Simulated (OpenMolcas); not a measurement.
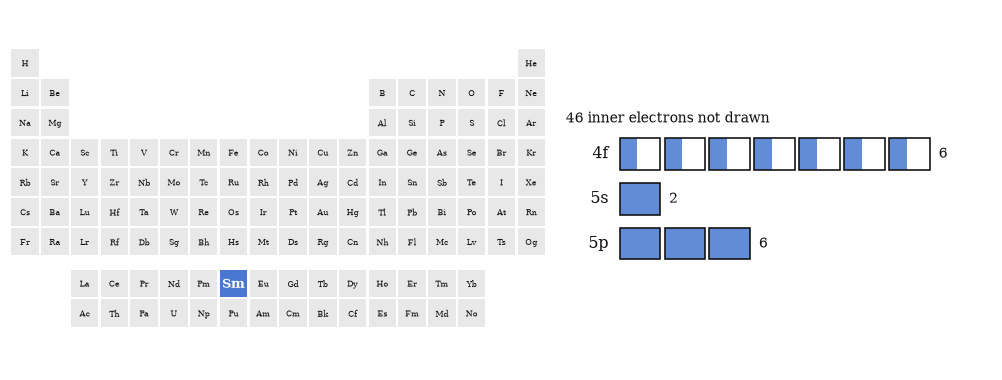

Left, the place of samarium in the periodic table; right, the outer shells of the leading configuration of the lowest level: a box for each of the 2l + 1 orbitals, shaded by the share of the shell that is filled, with the electron count at the right.

## Run report: Sm²⁺, multiconfigurational calculation (part 1 of 2)

System: Sm²⁺, among 6 point charges of −0.5 e at 2.73 Å, octahedron (Oh), whose field is part of the energies.
Method: state-averaged CASSCF, active space 6 electrons in the shell 4f, basis ANO-RCC-VDZP, DKH2 scalar Hamiltonian, spin-orbit coupling by RASSI with atomic mean-field integrals (OpenMolcas).

Input:
```
&GATEWAY
Coord
1

Sm 0.0 0.0 0.0
Basis=ANO-RCC-VDZP
Group=XYZ
NoMove
AngMom=0.0 0.0 0.0
AMFI
XField
3 Angstrom 0
2.730000 0.000000 0.000000 -0.500000
0.000000 2.730000 0.000000 -0.500000
0.000000 0.000000 2.730000 -0.500000
&SEWARD
&RASSCF
FileOrb=start.orb
Symmetry=1
Spin=7
nActEl=6 0 0
Inactive=15 12
Ras2=0 7
CIRoot=7 7 1
SDav=7
CIMx=300
Iter=120 100
PrWF=0.3
OrbListing=Nothing
MaxOrb=0
>>> COPY $Project.JobIph JOB001
&RASSCF
FileOrb=start.orb
Symmetry=1
Spin=5
nActEl=6 0 0
Inactive=15 12
Ras2=0 7
CIRoot=140 140 1
SDav=140
CIMx=300
Iter=120 100
PrWF=0.3
OrbListing=Nothing
MaxOrb=0
CIOnly
>>> COPY $Project.JobIph JOB002
&RASSCF
FileOrb=start.orb
Symmetry=1
Spin=3
nActEl=6 0 0
Inactive=15 12
Ras2=0 7
CIRoot=162 162 1
SDav=588
CIMx=300
Iter=120 100
PrWF=0.3
OrbListing=Nothing
MaxOrb=0
CIOnly
>>> COPY $Project.JobIph JOB003
&RASSCF
FileOrb=start.orb
Symmetry=1
Spin=1
nActEl=6 0 0
Inactive=15 12
Ras2=0 7
CIRoot=162 162 1
SDav=490
CIMx=300
Iter=120 100
PrWF=0.3
OrbListing=Nothing
MaxOrb=0
CIOnly
>>> COPY $Project.JobIph JOB004
&RASSI
NrOfJobIphs=3 7 86 75
1 2 3 4 5 6 7
1 2 3 4 5 6 7 8 9 10 11 12 13 14 15 16 17 18 19 20 21 22 23 24 25 26 27
28 29 30 31 32 33 34 35 36 37 38 39 40 41 42 43 44 45 46 47 48 49 50 51
52 53 54 55 56 57 58 59 60 61 62 63 64 65 66 67 68 69 70 71 72 73 74 75
76 77 78 79 80 81 82 83 84 85 86
1 2 3 4 5 6 7 8 9 10 11 12 13 14 15 16 17 18 19 20 21 22 23 24 25 26 27
28 29 30 31 32 33 34 35 36 37 38 39 40 41 42 43 44 45 46 47 48 49 50 51
52 53 54 55 56 57 58 59 60 61 62 63 64 65 66 67 68 69 70 71 72 73 74 75
IphNames
JOB001
JOB002
JOB003
EJob
SpinOrbit
DIPRint=1.0
SOCoupling=1000.0
Subsets=2
Property=9
'ANGMOM' 1 'ANGMOM' 2 'ANGMOM' 3 'MLTPL  1' 1 'MLTPL  1' 2 'MLTPL  1' 3
'AMFI' 1 'AMFI' 2 'AMFI' 3
SOProperty=3
'ANGMOM' 1 'ANGMOM' 2 'ANGMOM' 3
```

The file start.orb holds starting orbitals from an earlier step. A driver script formed the levels outside the program, from RASSI's spin-orbit matrix and the active-space energies, averaged over the components of each term or state.

Hardware: 1 thread of Intel Xeon (Granite Rapids), 128 GiB of memory available, shared host.

Launched with:
```bash
OMP_NUM_THREADS=1 MOLCAS_MEM=2252 MOLCAS_PROJECT=a pymolcas a.inp > a.log  # once for each step of the input, in one work folder
```

Output (extracts):
```
--- SEWARD ---
Basis set label: SM.ANO-RCC...7S6P4D2F1G.

      Electronic valence basis set:
      ------------------
      Associated Effective Charge  62.000000 au
      Associated Actual Charge     62.000000 au
      Nuclear Model: Point charge

      Shell  nPrim  nBasis  Cartesian Spherical Contaminant
         s      25       7        X
         p      22       6        X
         d      15       4                 X
         f      11       2                 X
         g       4       1                 X
                  Relativistic Douglas-Kroll-Hess integrals:
                    - DKH order of Hamiltonian: 2
                    - DKH order of Properties : 0
                  Atomic mean-field integrals
--- RASSCF ---
Wave function specifications:
      -----------------------------

      Number of closed shell electrons          54
      Number of electrons in active shells       6
      Max number of holes in RAS1 space          0
      Max nr of electrons in RAS3 space          0
      Number of inactive orbitals               27
      Number of active orbitals                  7
      Number of secondary orbitals              34
      Spin quantum number                      3.0
      State symmetry                             1
Orbital specifications:
      -----------------------

      Symmetry species                           1   2
                                                ag  au
      Frozen orbitals                            0   0
      Inactive orbitals                         15  12
      Active orbitals                            0   7
      RAS1 orbitals                              0   0
      RAS2 orbitals                              0   7
      RAS3 orbitals                              0   0
      Secondary orbitals                        21  13
      Deleted orbitals                           0   0
      Number of basis functions                 36  32
      Number of CSFs                             7
      Number of root(s) required                 7
      Iter CI   SX   CI       RASSCF       Energy    max ROT     max BLB   max BLB  Level Ln srch  Step   QN
          iter iter root      energy       change     param      element    value   shift minimum  type update
 Nr of preliminary CI iterations:   1
      Total energies have been shifted. Add               -10000.00 au
        1   1    8    0  -419.03550902    0.00E+00  -2.59E-02   12  25 2  5.64E-02*  0.49   0.00    SX    NO
        2   1    7    0  -419.03961502   -4.11E-03* -1.71E-02    9  25 2  3.93E-02*  0.39   0.00    SX    NO
        3   1    7    0  -419.04106515   -1.45E-03* -1.29E-02   13  26 1  2.76E-02*  0.46   0.00    SX    NO
        4   1    7    0  -419.04190907   -8.44E-04*  9.12E-03   10  23 1 -2.02E-02*  0.41   0.00    SX    NO
        5   1    7    0  -419.04229605   -3.87E-04*  3.79E-03   10  23 1  1.46E-02*  0.45   0.58    LS   YES
        6   1    6    0  -419.04275675   -4.61E-04*  1.84E-04   12  25 2  5.59E-04*  0.43   1.02    QN   YES
        7   1    5    0  -419.04275776   -1.01E-06*  1.20E-04   10  20 2  2.64E-04*  0.43   1.37    QN   YES
        8   1    4    0  -419.04275789   -1.28E-07*  9.48E-06   10  20 2  2.69E-05   0.43   1.06    QN   YES
        9   1    3    0  -419.04275789   -1.22E-09  -8.23E-07   15  16 1 -2.97E-06   0.43   1.09    QN   YES
      Convergence after  9 iterations
       10   1    3    0  -419.04275789   -2.18E-11  -8.23E-07   15  16 1 -8.06E-07   0.43   1.09    QN   YES
      Natural orbitals and occupation numbers for root  1
      sym 2:   1.000000   1.000000   1.000000   1.000000   1.000000   1.000000   0.000000
      Natural orbitals and occupation numbers for root  2
      sym 2:   0.000000   1.000000   1.000000   1.000000   1.000000   1.000000   1.000000
      Natural orbitals and occupation numbers for root  3
      sym 2:   1.000000   1.000000   1.000000  -0.000000   1.000000   1.000000   1.000000
::    RASSCF root number  1 Total energy: -10419.04300226
::    RASSCF root number  2 Total energy: -10419.04300226
::    RASSCF root number  3 Total energy: -10419.04300226
::    RASSCF root number  4 Total energy: -10419.04265777
::    RASSCF root number  5 Total energy: -10419.04265777
::    RASSCF root number  6 Total energy: -10419.04265777
::    RASSCF root number  7 Total energy: -10419.04232512
--- RASSCF ---
Wave function specifications:
      -----------------------------

      Number of closed shell electrons          54
      Number of electrons in active shells       6
      Max number of holes in RAS1 space          0
      Max nr of electrons in RAS3 space          0
      Number of inactive orbitals               27
      Number of active orbitals                  7
      Number of secondary orbitals              34
      Spin quantum number                      2.0
      State symmetry                             1
Orbital specifications:
      -----------------------

      Symmetry species                           1   2
                                                ag  au
      Frozen orbitals                            0   0
      Inactive orbitals                         15  12
      Active orbitals                            0   7
      RAS1 orbitals                              0   0
      RAS2 orbitals                              0   7
      RAS3 orbitals                              0   0
      Secondary orbitals                        21  13
      Deleted orbitals                           0   0
      Number of basis functions                 36  32
      Number of CSFs                           140
      Number of root(s) required               140
      Iter CI   SX   CI       RASSCF       Energy    max ROT     max BLB   max BLB  Level Ln srch  Step   QN
          iter iter root      energy       change     param      element    value   shift minimum  type update
 Nr of preliminary CI iterations:   1
        1   1    0    0-10418.84252168    0.00E+00   0.00E+00   14  27 2 -1.80E-02*  0.00   0.00    SX    NO
      Natural orbitals and occupation numbers for root  1
      sym 2:   0.925191   0.907121   0.911525   0.779426   0.883586   0.818636   0.774514
      Natural orbitals and occupation numbers for root  2
      sym 2:   0.925222   0.911836   0.818638   0.906798   0.883545   0.779436   0.774526
      Natural orbitals and occupation numbers for root  3
      sym 2:   0.774210   0.885799   0.909301   0.774215   0.824027   0.909241   0.923206
::    RASSCF root number  1 Total energy: -10418.94412652
::    RASSCF root number  2 Total energy: -10418.94412652
::    RASSCF root number  3 Total energy: -10418.94412652
::    RASSCF root number  4 Total energy: -10418.94399846
::    RASSCF root number  5 Total energy: -10418.94399846
::    RASSCF root number  6 Total energy: -10418.92989569
::    RASSCF root number  7 Total energy: -10418.92989569
::    RASSCF root number  8 Total energy: -10418.92989569
::    RASSCF root number  9 Total energy: -10418.92985920
::    RASSCF root number 10 Total energy: -10418.92985920
::    RASSCF root number 11 Total energy: -10418.92975064
::    RASSCF root number 12 Total energy: -10418.92975064
::    RASSCF root number 13 Total energy: -10418.92975064
::    RASSCF root number 14 Total energy: -10418.92959518
::    RASSCF root number 15 Total energy: -10418.92959518
::    RASSCF root number 16 Total energy: -10418.92959518
::    RASSCF root number 17 Total energy: -10418.92926833
::    RASSCF root number 18 Total energy: -10418.92926833
::    RASSCF root number 19 Total energy: -10418.92925135
::    RASSCF root number 20 Total energy: -10418.92925135
::    RASSCF root number 21 Total energy: -10418.92925135
::    RASSCF root number 22 Total energy: -10418.92922337
::    RASSCF root number 23 Total energy: -10418.92463695
::    RASSCF root number 24 Total energy: -10418.92456935
::    RASSCF root number 25 Total energy: -10418.92456935
::    RASSCF root number 26 Total energy: -10418.92456935
::    RASSCF root number 27 Total energy: -10418.92451974
::    RASSCF root number 28 Total energy: -10418.92451974
::    RASSCF root number 29 Total energy: -10418.92430355
::    RASSCF root number 30 Total energy: -10418.92430355
--- RASSCF ---
Wave function specifications:
      -----------------------------

      Number of closed shell electrons          54
      Number of electrons in active shells       6
      Max number of holes in RAS1 space          0
      Max nr of electrons in RAS3 space          0
      Number of inactive orbitals               27
      Number of active orbitals                  7
      Number of secondary orbitals              34
      Spin quantum number                      1.0
      State symmetry                             1
Orbital specifications:
      -----------------------

      Symmetry species                           1   2
                                                ag  au
      Frozen orbitals                            0   0
      Inactive orbitals                         15  12
      Active orbitals                            0   7
      RAS1 orbitals                              0   0
      RAS2 orbitals                              0   7
      RAS3 orbitals                              0   0
      Secondary orbitals                        21  13
      Deleted orbitals                           0   0
      Number of basis functions                 36  32
      Number of CSFs                           588
      Number of root(s) required               162
      Iter CI   SX   CI       RASSCF       Energy    max ROT     max BLB   max BLB  Level Ln srch  Step   QN
          iter iter root      energy       change     param      element    value   shift minimum  type update
 Nr of preliminary CI iterations:   1
        1   1    0    0-10418.83621203    0.00E+00   0.00E+00   14  27 2 -1.93E-02*  0.00   0.00    SX    NO
      Natural orbitals and occupation numbers for root  1
      sym 2:   0.851356   0.858134   0.863714   0.851817   0.860884   0.864824   0.849270
      Natural orbitals and occupation numbers for root  2
      sym 2:   0.851381   0.858124   0.863723   0.849267   0.860902   0.864803   0.851801
      Natural orbitals and occupation numbers for root  3
      sym 2:   0.849129   0.857592   0.863879   0.851800   0.861951   0.863836   0.851812
::    RASSCF root number  1 Total energy: -10418.86060886
::    RASSCF root number  2 Total energy: -10418.86060886
::    RASSCF root number  3 Total energy: -10418.86060886
::    RASSCF root number  4 Total energy: -10418.85546604
::    RASSCF root number  5 Total energy: -10418.85546604
::    RASSCF root number  6 Total energy: -10418.85546604
::    RASSCF root number  7 Total energy: -10418.85546003
::    RASSCF root number  8 Total energy: -10418.85546003
::    RASSCF root number  9 Total energy: -10418.85546003
::    RASSCF root number 10 Total energy: -10418.85541964
::    RASSCF root number 11 Total energy: -10418.85540042
::    RASSCF root number 12 Total energy: -10418.85540042
::    RASSCF root number 13 Total energy: -10418.85540042
::    RASSCF root number 14 Total energy: -10418.85539017
::    RASSCF root number 15 Total energy: -10418.85539017
::    RASSCF root number 16 Total energy: -10418.85537394
::    RASSCF root number 17 Total energy: -10418.85537394
::    RASSCF root number 18 Total energy: -10418.85537394
::    RASSCF root number 19 Total energy: -10418.85528208
::    RASSCF root number 20 Total energy: -10418.85528208
::    RASSCF root number 21 Total energy: -10418.85528208
::    RASSCF root number 22 Total energy: -10418.85527988
::    RASSCF root number 23 Total energy: -10418.85527988
::    RASSCF root number 24 Total energy: -10418.85527800
::    RASSCF root number 25 Total energy: -10418.85527800
::    RASSCF root number 26 Total energy: -10418.85527800
::    RASSCF root number 27 Total energy: -10418.85168819
::    RASSCF root number 28 Total energy: -10418.85167017
::    RASSCF root number 29 Total energy: -10418.85167017
::    RASSCF root number 30 Total energy: -10418.85167017
--- RASSCF ---
Wave function specifications:
      -----------------------------

      Number of closed shell electrons          54
      Number of electrons in active shells       6
      Max number of holes in RAS1 space          0
      Max nr of electrons in RAS3 space          0
      Number of inactive orbitals               27
      Number of active orbitals                  7
      Number of secondary orbitals              34
      Spin quantum number                      0.0
      State symmetry                             1
Orbital specifications:
      -----------------------

      Symmetry species                           1   2
                                                ag  au
      Frozen orbitals                            0   0
      Inactive orbitals                         15  12
      Active orbitals                            0   7
      RAS1 orbitals                              0   0
      RAS2 orbitals                              0   7
      RAS3 orbitals                              0   0
      Secondary orbitals                        21  13
      Deleted orbitals                           0   0
      Number of basis functions                 36  32
      Number of CSFs                           490
      Number of root(s) required               162
      Iter CI   SX   CI       RASSCF       Energy    max ROT     max BLB   max BLB  Level Ln srch  Step   QN
          iter iter root      energy       change     param      element    value   shift minimum  type update
 Nr of preliminary CI iterations:   1
        1   1    0    0-10418.78905393    0.00E+00   0.00E+00   14  27 2 -2.36E-02*  0.00   0.00    SX    NO
      Natural orbitals and occupation numbers for root  1
      sym 2:   0.852945   0.856579   0.861529   0.852945   0.861529   0.861529   0.852945
      Natural orbitals and occupation numbers for root  2
      sym 2:   0.815740   0.989784   1.011854   0.829722   1.010384   1.011896   0.330620
      Natural orbitals and occupation numbers for root  3
      sym 2:   0.501667   0.989784   1.010903   0.487691   1.012341   1.010861   0.986754
::    RASSCF root number  1 Total energy: -10418.82286984
::    RASSCF root number  2 Total energy: -10418.81896054
::    RASSCF root number  3 Total energy: -10418.81896054
::    RASSCF root number  4 Total energy: -10418.81896029
::    RASSCF root number  5 Total energy: -10418.81896029
::    RASSCF root number  6 Total energy: -10418.81896029
::    RASSCF root number  7 Total energy: -10418.81895981
::    RASSCF root number  8 Total energy: -10418.81873790
::    RASSCF root number  9 Total energy: -10418.81873790
::    RASSCF root number 10 Total energy: -10418.81873790
::    RASSCF root number 11 Total energy: -10418.81873422
::    RASSCF root number 12 Total energy: -10418.81873422
::    RASSCF root number 13 Total energy: -10418.81873422
::    RASSCF root number 14 Total energy: -10418.81861468
::    RASSCF root number 15 Total energy: -10418.81861468
::    RASSCF root number 16 Total energy: -10418.81861385
::    RASSCF root number 17 Total energy: -10418.81861385
::    RASSCF root number 18 Total energy: -10418.81861385
::    RASSCF root number 19 Total energy: -10418.81861156
::    RASSCF root number 20 Total energy: -10418.81856368
::    RASSCF root number 21 Total energy: -10418.81856368
::    RASSCF root number 22 Total energy: -10418.81856368
::    RASSCF root number 23 Total energy: -10418.81855410
::    RASSCF root number 24 Total energy: -10418.81855410
::    RASSCF root number 25 Total energy: -10418.81855410
::    RASSCF root number 26 Total energy: -10418.81854454
::    RASSCF root number 27 Total energy: -10418.81350770
::    RASSCF root number 28 Total energy: -10418.81350770
::    RASSCF root number 29 Total energy: -10418.81350770
::    RASSCF root number 30 Total energy: -10418.81349227
```

(Continued in part 2.) Outcome of the run: converged.

Time and hardware: the OpenMolcas run behind this took 75 s of wall time on one thread of Intel Xeon 6975P-C (Granite Rapids). The machine was shared with other jobs, which can slow a run.
